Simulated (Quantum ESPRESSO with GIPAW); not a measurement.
# Why O(1) and O(2) differ in the NMR of BaAl₂Si₂O₈

BaAl₂Si₂O₈ in the trigonal space group P3̄m1. Shieldings were computed by the GIPAW method with PBEsol in Quantum ESPRESSO, after the atoms had been relaxed in the given cell. The method adds up four parts: the currents of the core electrons, of the valence electrons as smooth waves, and two corrections for what these waves miss close to the nucleus, one diamagnetic and one paramagnetic.

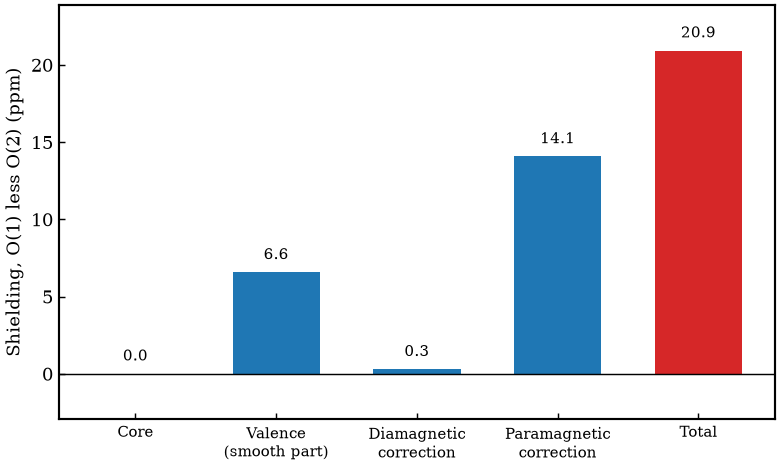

```
site                       neighbours   core  valence  diamagnetic corr. paramagnetic corr. shielding (ppm)
O(2)  the bridge Al–O–Si (angle 133°)  270.5     51.9               18.1              −155.8            184.7
O(1)  the bridge Al–O–Si (angle 180°)  270.5     58.5               18.4              −141.8            205.6
```

O(1) is shielded by 20.9 ppm more than O(2). Most of this, 14.1 ppm, comes from the paramagnetic correction. The core part is that of the free atom and so the same on both. The paramagnetic part depends on how easily the field mixes filled with empty states around the atom, which is where neighbours and bonds tell. The run says nothing on whether this crystal structure is the stable one.

Measured cost of this study's runs, whether or not they are used above (PBEsol, BaAl2Si2O8, 13 atoms, k-mesh 4×4×3, cutoff 55 Ry), all on 4 MPI ranks of Arm Neoverse V2, shared host:

| program | run | wall time |
| --- | --- | --- |
| Quantum ESPRESSO's pw.x | SCF | 2.6 min |
| Quantum ESPRESSO's gipaw.x | NMR shieldings | 10 min |

Each time is that of one step. Some steps read the files of earlier runs, which need not all be listed here.

[This study's Quantum ESPRESSO runs used a patched development version (8.0dev).]
